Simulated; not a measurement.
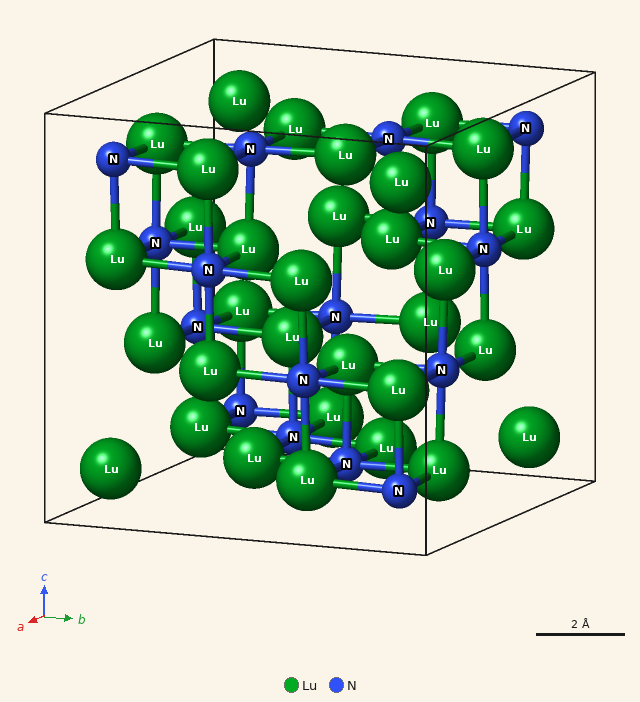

The structure as given in the input (ball-and-stick view of the cell 4 times as large as that of the calculation, set on its symmetry axes, seen slightly off an axis). An atom can appear more than once, as a periodic image.

**Run report: Lu2N, single-point calculation**

- system: Lu2N (Fd-3m, 12 atoms in the cell)
- method: DFT, PBEsol, plane waves, PAW, no spin polarisation

The structure derives from a Materials Project entry.

### Input
```yaml
crystal:
  lattice:
    - [0.0, 4.7612641882, 4.7612641882]
    - [4.7612641882, 0.0, 4.7612641882]
    - [4.7612641882, 4.7612641882, 0.0]
  atoms:
    - { symbol: Lu, position: [0.8802842765, 0.3591471704, 0.8802842765] }
    - { symbol: Lu, position: [0.3591471704, 0.8802842765, 0.8802842765] }
    - { symbol: Lu, position: [0.3697157235, 0.3697157235, 0.3697157235] }
    - { symbol: Lu, position: [0.8908528296, 0.3697157235, 0.3697157235] }
    - { symbol: Lu, position: [0.3697157235, 0.8908528296, 0.3697157235] }
    - { symbol: Lu, position: [0.3697157235, 0.3697157235, 0.8908528296] }
    - { symbol: Lu, position: [0.8802842765, 0.8802842765, 0.8802842765] }
    - { symbol: Lu, position: [0.8802842765, 0.8802842765, 0.3591471704] }
    - { symbol: "N", position: [0.625, 0.125, 0.125] }
    - { symbol: "N", position: [0.125, 0.625, 0.125] }
    - { symbol: "N", position: [0.125, 0.125, 0.625] }
    - { symbol: "N", position: [0.125, 0.125, 0.125] }
  symmetry: { detect: false }
basis:
  ecutwfc: 420
kpoints:
  mp_grid: { grid: [6, 6, 6] }
hamiltonian:
  xc: pbesol
scf:
  occupations: { method: gaussian, width: 0.025 }
output:
  forces: true
  eigenvalues: true
  stress: true
```

Run on 8 threads of AMD EPYC (Zen 5), 32 GiB of memory available, shared host.

Launch command:
```bash
dft run input.yaml --threads 8 --pin off --max-ram 14336MiB --backend cpu --events-out ev --progress --plain --runs-dir out
```

### Log
```
Engine: dft, x86_64-unknown-linux-gnu
Pseudopotentials: kind: paw
Pseudopotential: Lu, paw, valence charge 25, recommended cutoff 420 eV (normal), Lu.paw
Pseudopotential: N, paw, valence charge 5, recommended cutoff 420 eV (normal), N.paw
Functional definition: PBEsol
  exchange = pbesol_x
  correlation = pbesol_c
Crystal: 12 atoms, lattice volume = 215.872 Å³
Basis set: ecut = 420 eV, 4279 PW (Γ), exchange–correlation on 96×96×96 points (8 copies of the dense FFT grid, shifted against one another)
Bands: 132, of which v1, the nominal top of the filled ones, is band 110 counted from 1 (109 counted from 0)
Symmetry: 1 space group operations
k-points: 112 of 216 (time reversal used)
Non-local potential: Lu, projectors of the file, l = 0: 3, l = 1: 2, l = 2: 2, l = 3: 3
Non-local potential: N, projectors of the file, l = 0: 2, l = 1: 2, l = 2: 1
PAW form: soft (Blöchl's): semilocal exchange-correlation on the pseudo side does not see the compensation charge
PAW frozen core: Lu, regenerated for the run's functional, and the local potential with it (the file was generated under x = pbe(κ = 0.804, μ = 0.2195149727645171), c = pbe(β = 0.06672455060314922))
PAW frozen core: N, regenerated for the run's functional, and the local potential with it (the file was generated under x = pbe(κ = 0.804, μ = 0.2195149727645171), c = pbe(β = 0.06672455060314922))
PAW one-centre angular grid: Lu, 590 points (default); XC on 64 Gauss nodes
PAW one-centre angular grid: N, 110 points (default); XC on 64 Gauss nodes
Initial density: superposition of atomic densities (neutral atoms: chi_scale 0, normalization atom), corrected by the library's trained network
Initial wavefunctions: pseudopotential atomic-orbital guess
Functional: x = pbesol(κ = 0.804, μ = 0.12345679012345678), c = pbesol(β = 0.046)
SCF iter   1: F=—  HF=-118420.562047 eV  |F-HF|=—  |Δ(HF+E_count)|=         —  Δρ=1.14e-2  dr2=3.56e-1  ethr=1.77e-3  ⟨swp⟩=6.3  Hψ=61099  notcnv=0  defer=672
preconditioner: auto → Resta (q_TF=auto, 2.737 Å⁻¹)  ε∞=8.9  [insulator: Δε(μ)=0.084 eV  Ē_g=12.869 eV  σ=0.025 eV  W_gap=0.72  n_scr=64 (ndim 8)  ℏωp=36.1 eV  f_vac=0.000  D(μ)=10.71/eV (n_scr^D=112)  ε∞_Penn≈8.9]
SCF iter   2: F=—  HF=-118420.465773 eV  |F-HF|=—  |Δ(HF+E_count)|=   9.63e-2  Δρ=1.97e-3  dr2=4.81e-3  ethr=1.62e-4  ⟨swp⟩=3.5  Hψ=33172  notcnv=0  defer=1580
SCF iter   3: F=—  HF=-118420.466255 eV  |F-HF|=—  |Δ(HF+E_count)|=   4.82e-4  Δρ=1.41e-3  dr2=2.46e-3  ethr=2.19e-6  ⟨swp⟩=3.4  Hψ=31965  notcnv=0  defer=1020
automatic band count: iteration 3 solves 127 bands in place of 132: the levels show a gap, and the empty bands left out lie too high to hold charge; the band table lists the bands solved (type scf.n_extra_bands for more)
SCF iter   4: F=—  HF=-118420.466126 eV  |F-HF|=—  |Δ(HF+E_count)|=   1.29e-4  Δρ=7.38e-4  dr2=8.73e-4  ethr=1.12e-6  ⟨swp⟩=3.0  Hψ=33562  notcnv=0  defer=1020
SCF iter   5: F=—  HF=-118420.465954 eV  |F-HF|=—  |Δ(HF+E_count)|=   1.72e-4  Δρ=2.12e-4  dr2=7.90e-5  ethr=3.97e-7  ⟨swp⟩=2.1  Hψ=25414  notcnv=0  defer=1020
SCF iter   6: F=—  HF=-118420.465586 eV  |F-HF|=—  |Δ(HF+E_count)|=   3.68e-4  Δρ=7.18e-5  dr2=1.23e-5  ethr=3.59e-8  ⟨swp⟩=2.4  Hψ=25640  notcnv=0  defer=1020
SCF iter   7: F=—  HF=-118420.465585 eV  |F-HF|=—  |Δ(HF+E_count)|=   1.49e-6  Δρ=1.38e-5  dr2=4.57e-7  ethr=5.58e-9  ⟨swp⟩=2.0  Hψ=22736  notcnv=0  defer=1020
SCF iter   8: F=-118420.465584 eV  HF=-118420.465584 eV  |F-HF|=8.52e-8  |Δ(HF+E_count)|=   4.72e-8  Δρ=3.88e-6  dr2=2.72e-8  ethr=4.55e-11  ⟨swp⟩=15.7  Hψ=100094  notcnv=0
SCF 1 converged in 8 iterations: F = -118420.465584 eV  dr2 = 2.72e-8
  greatest PAW one-centre occupation: 0.998 electrons in one spin orbital (limit 2), on the Lu atom at site 6 (counted from 0), in its partial waves of l = 0
SCF converged after 8 iterations
Free energy (F): -118420.465584 eV
Harris-Foulkes:  -118420.465584 eV  (|F-HF|=8.52e-8)
Internal energy: -118420.462371 eV  (E = F + TS)
E sigma→0 (E₀):  -118420.463978 eV
Entropy (-TS):   -0.003213 eV (-0.268 meV/atom)
Fermi energy:    16.142630 eV
--- Per-component energies (eV) ---
  E_band       = 671.062954
  E_kinetic    = 3900.920459
  E_local      = -52147.201070  (includes V_loc(G=0)·N_el)
  E_nonlocal   = 4827.627037
  E_hartree    = 21878.084989
  E_xc         = -1983.601561
  E_vxc        = -2382.195140  (∫ρ·V_xc dr)
  E_paw        = -58531.014281  (= ΣΔE_a)
  E_vpaw       = 2715.737294  (= ΣTr[D̂ρ^β])
  E_aug_tail   = 0.000724  (compensation charges beyond the density's cutoff)
  E_ewald      = -36374.928407
  E_core_change = 9.649736  (= ΣΔE_core)
  E_smearing   = -0.003213  (= −TS)
  E_closure    = 0.000000  (closes the sum)
  Σ components = -118420.465584   (vs F -118420.465584, Δ=0.00e0)
--- Forces (eV/Å), atoms counted from 1 ---
  atom   1  Lu    -0.00710676     0.00708206    -0.00708663
  atom   2  Lu     0.00708042    -0.00710613    -0.00711030
  atom   3  Lu    -0.00709206    -0.00711805    -0.00711666
  atom   4  Lu    -0.00708325     0.00711042     0.00711224
  atom   5  Lu     0.00710591    -0.00707822     0.00708152
  atom   6  Lu     0.00710599     0.00707930    -0.00707693
  atom   7  Lu     0.00709947     0.00712504     0.00711964
  atom   8  Lu    -0.00712333    -0.00709878     0.00709402
  atom   9  N      0.00000255    -0.00001274    -0.00000034
  atom  10  N     -0.00001311     0.00000279     0.00000473
  atom  11  N     -0.00000104     0.00000429     0.00000303
  atom  12  N     -0.00000474     0.00000062     0.00001310
  max |Σ_I F_I| component: 3.74e-5 eV/Å
--- Stress (GPa, compression-positive) ---
       -0.001495       0.000004       0.000001
        0.000004      -0.001494      -0.000002
        0.000001      -0.000002      -0.001496
  P = ⅓ Tr σ = -0.0015 GPa (-0.015 kbar)
--- Band table (eV; the first three rows and the last of 112) ---
  k-point 0: bands = ["-39.5353", "-39.4898", "-39.4845", "-39.4844", "-39.4844", "-39.4697", "-39.4696", "-39.4696", "-10.7876", "-10.7748", "-10.7748", "-10.7748", "-10.6720", "-10.6368", "-10.6368", "-10.2402", "-10.2402", "-10.2402", "-10.2171", "-10.2171", "-10.2171", "-10.0591", "-10.0591", "-10.0407", "-10.0407", "-10.0406", "-10.0390", "-10.0390", "-10.0389", "-9.9634", "-9.9634", "-9.9633", "1.6678", "2.2125", "2.2125", "2.2125", "10.4620", "10.4620", "10.4620", "10.5280", "11.3570", "11.3571", "11.3571", "11.4740", "11.4740", "11.4740", "11.5490", "11.5926", "11.6398", "11.6398", "11.6398", "11.6554", "11.6554", "11.6555", "11.6565", "11.6565", "11.6582", "11.6583", "11.6584", "11.6639", "11.6639", "11.6694", "11.6953", "11.7016", "11.7040", "11.7040", "11.7041", "11.7050", "11.7050", "11.7183", "11.7183", "11.7183", "11.7289", "11.7290", "11.7290", "11.7293", "11.7295", "11.7295", "11.7404", "11.7405", "11.7405", "11.7439", "11.7440", "11.7441", "11.7441", "11.7442", "11.7675", "11.7675", "11.7675", "11.7711", "11.7718", "11.7718", "11.7719", "11.8061", "11.8062", "11.8063", "12.3645", "12.3645", "12.9127", "12.9319", "12.9319", "12.9319", "12.9401", "12.9401", "12.9401", "15.0364", "15.0786", "15.0786", "15.5726", "15.5726", "15.5726", "16.3446", "18.2193", "18.2193", "18.3778", "18.3778", "18.3778", "18.4796", "18.4797", "18.4797", "20.7149", "20.7149", "20.7149", "20.8233", "20.8233", "20.9815", "20.9815"]
  k-point 1: bands = ["-39.5324", "-39.4912", "-39.4857", "-39.4835", "-39.4834", "-39.4707", "-39.4706", "-39.4700", "-10.7651", "-10.7549", "-10.7548", "-10.7374", "-10.6498", "-10.6144", "-10.6144", "-10.2601", "-10.2469", "-10.2469", "-10.2213", "-10.2212", "-10.2063", "-10.0799", "-10.0799", "-10.0674", "-10.0545", "-10.0544", "-10.0519", "-10.0373", "-10.0373", "-10.0101", "-9.9678", "-9.9678", "1.7150", "2.2006", "2.2181", "2.2181", "10.4159", "10.5751", "10.5751", "10.6111", "11.2887", "11.3574", "11.3574", "11.4619", "11.4619", "11.4746", "11.5766", "11.5967", "11.6431", "11.6444", "11.6444", "11.6538", "11.6539", "11.6574", "11.6575", "11.6592", "11.6593", "11.6593", "11.6617", "11.6676", "11.6676", "11.6718", "11.6925", "11.7010", "11.7026", "11.7027", "11.7038", "11.7052", "11.7052", "11.7154", "11.7155", "11.7183", "11.7183", "11.7184", "11.7258", "11.7260", "11.7266", "11.7337", "11.7344", "11.7345", "11.7393", "11.7395", "11.7398", "11.7410", "11.7410", "11.7416", "11.7599", "11.7599", "11.7614", "11.7614", "11.7621", "11.7677", "11.7714", "11.7975", "11.8330", "11.8331", "12.3728", "12.3728", "12.4989", "12.8387", "12.8387", "12.9639", "12.9640", "12.9690", "13.5167", "15.1544", "15.2539", "15.2539", "15.4861", "15.6020", "15.6020", "16.4024", "17.9398", "18.0809", "18.0809", "18.1678", "18.1678", "18.5976", "18.5976", "18.6259", "20.3574", "20.3688", "20.3688", "20.4295", "20.4295", "20.4962", "21.0644"]
  k-point 2: bands = ["-39.5247", "-39.4982", "-39.4854", "-39.4808", "-39.4807", "-39.4734", "-39.4733", "-39.4710", "-10.7121", "-10.7076", "-10.7076", "-10.6661", "-10.5699", "-10.5655", "-10.5654", "-10.3108", "-10.2759", "-10.2759", "-10.2150", "-10.2149", "-10.1776", "-10.1556", "-10.1393", "-10.1392", "-10.1012", "-10.0814", "-10.0805", "-10.0804", "-10.0244", "-10.0244", "-9.9802", "-9.9802", "1.8240", "2.1622", "2.2291", "2.2291", "10.3177", "10.8138", "10.8503", "10.8503", "11.1647", "11.3571", "11.3572", "11.4128", "11.4128", "11.4757", "11.6072", "11.6144", "11.6266", "11.6266", "11.6444", "11.6572", "11.6573", "11.6607", "11.6608", "11.6611", "11.6638", "11.6638", "11.6671", "11.6722", "11.6722", "11.6768", "11.6837", "11.6907", "11.6907", "11.6983", "11.6983", "11.7021", "11.7106", "11.7107", "11.7117", "11.7167", "11.7167", "11.7177", "11.7178", "11.7196", "11.7209", "11.7273", "11.7288", "11.7289", "11.7331", "11.7331", "11.7353", "11.7402", "11.7402", "11.7441", "11.7443", "11.7443", "11.7448", "11.7449", "11.7683", "11.7691", "11.7708", "11.7925", "11.9157", "11.9157", "12.1944", "12.3780", "12.3780", "12.6149", "12.6149", "13.0136", "13.0136", "13.0436", "14.2281", "15.2268", "15.4155", "15.5869", "15.5869", "15.7433", "15.7433", "16.5041", "17.4409", "17.7142", "17.7142", "17.8248", "17.8248", "18.4480", "18.8942", "18.8942", "19.6720", "19.8163", "19.8163", "20.1266", "20.1494", "20.1494", "20.5163"]
  k-point 111: bands = ["-39.5181", "-39.5048", "-39.4848", "-39.4771", "-39.4771", "-39.4770", "-39.4770", "-39.4716", "-10.6778", "-10.6778", "-10.6675", "-10.6550", "-10.5411", "-10.5411", "-10.4412", "-10.3983", "-10.2598", "-10.2598", "-10.2586", "-10.2586", "-10.2242", "-10.1532", "-10.1532", "-10.1518", "-10.1423", "-10.1076", "-10.0994", "-10.0994", "-10.0124", "-10.0124", "-9.9918", "-9.9918", "1.8947", "2.1270", "2.2345", "2.2345", "10.2680", "10.9926", "11.0415", "11.0524", "11.0524", "11.3297", "11.3297", "11.3643", "11.3643", "11.4762", "11.6034", "11.6034", "11.6170", "11.6297", "11.6467", "11.6622", "11.6624", "11.6624", "11.6630", "11.6645", "11.6645", "11.6679", "11.6679", "11.6703", "11.6757", "11.6757", "11.6795", "11.6830", "11.6830", "11.7035", "11.7035", "11.7107", "11.7117", "11.7117", "11.7142", "11.7178", "11.7178", "11.7184", "11.7200", "11.7201", "11.7226", "11.7226", "11.7236", "11.7237", "11.7259", "11.7260", "11.7277", "11.7278", "11.7285", "11.7355", "11.7355", "11.7356", "11.7464", "11.7464", "11.7688", "11.7704", "11.7721", "11.8526", "12.0008", "12.0008", "12.0286", "12.3591", "12.3591", "12.4677", "12.4677", "13.0388", "13.0388", "13.0812", "14.8607", "14.9187", "15.4030", "15.6525", "15.6525", "15.9849", "15.9849", "16.5899", "17.2538", "17.4471", "17.4471", "17.6973", "17.6973", "18.2165", "19.0686", "19.0686", "19.4242", "19.5242", "19.5242", "19.9642", "20.2884", "20.3232", "20.3232"]
```

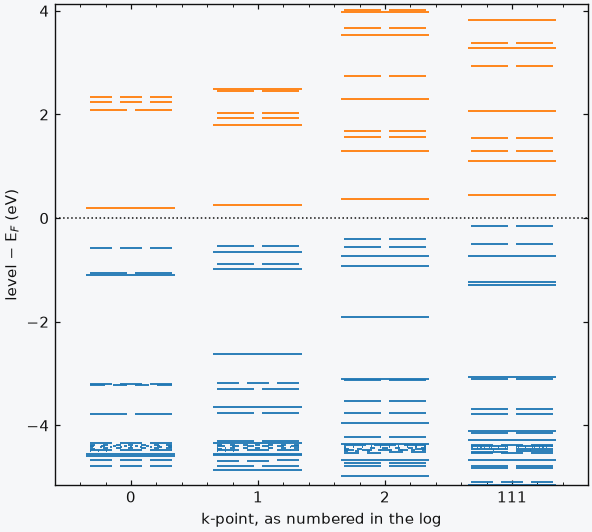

Kohn–Sham levels near the Fermi level (dotted) at the few k-points that the log prints; levels within 0.02 eV of each other stand side by side. The system is metallic on the full mesh.

### Results in brief

| quantity | value |
| --- | --- |
| outcome | converged |
| space group (tolerance 0.01 Å) | Fd-3m (227) |
| electrons treated | 220 |
| free energy | −118420.4656 eV |
| Fermi energy | 16.143 eV |
| gap on the k-point mesh | none (metallic) |
| pressure | 0.00 GPa |
| largest force (length of the vector) | 0.012 eV/Å |
| wall time | 15 s (CPU time 1.9 min) |
| peak memory | 2.8 GiB |

Settings chosen away from the usual ones: scf.occupations.width set to 0.025 (from 0.05); crystal.symmetry set to {"detect": false}.
